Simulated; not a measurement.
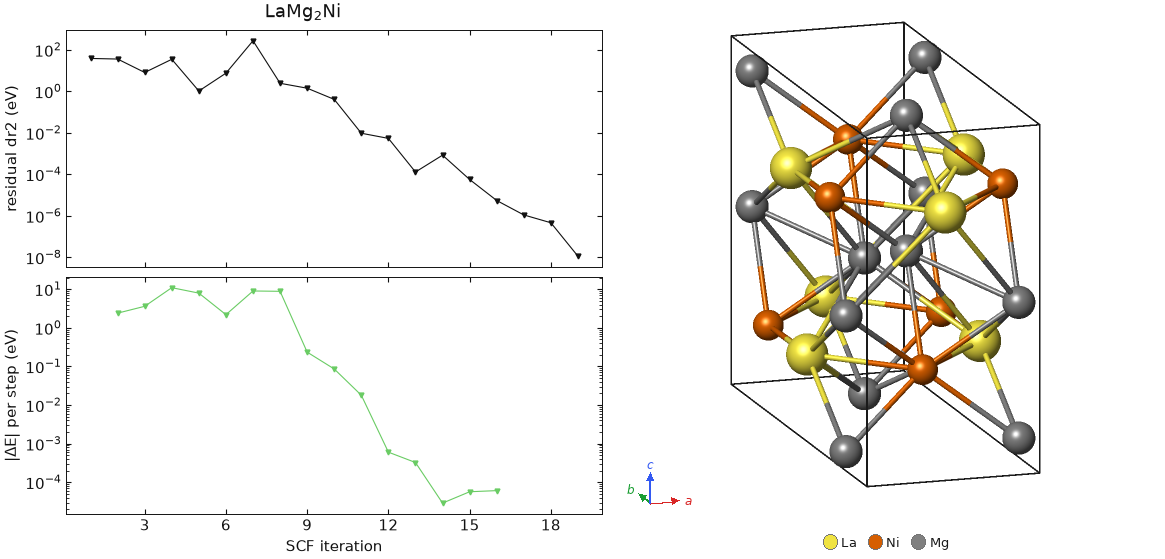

Beside the plot: the structure in its conventional cell.

The plot shows the SCF iterations of a calculation: density residual dr2, step-to-step change of the Harris–Foulkes energy. Energy differences below 3 × 10⁻⁶ eV aren't drawn. dr2 is the charge part; the magnetisation has a residual of its own.

LaMg₂Ni (Cmcm, 8 atoms in the cell); DFT, PBE, PAW, plane waves, scalar-relativistic; cutoff 420 eV, 6×6×3 k-mesh, Gaussian smearing of 0.1 eV, collinear spins.

> Was self-consistency reached?

Converged, in 19 iterations. The residual falls unevenly and jumps up by a factor of two or more 4 times on the way down, most sharply at step 7 (by a factor of about 40). From the first spectrum the program read the system as a metal and chose the Kerker preconditioner.

> Read the residual at the first and at the last step drawn.

It starts near 40 and ends near 10⁻⁸ eV.

Time and hardware: the run behind this (8 atoms in its input) took 52 s of wall time on 2 threads of Arm Neoverse N1, with a peak memory of 0.74 GiB. The host was shared with other jobs. The program was a development build.
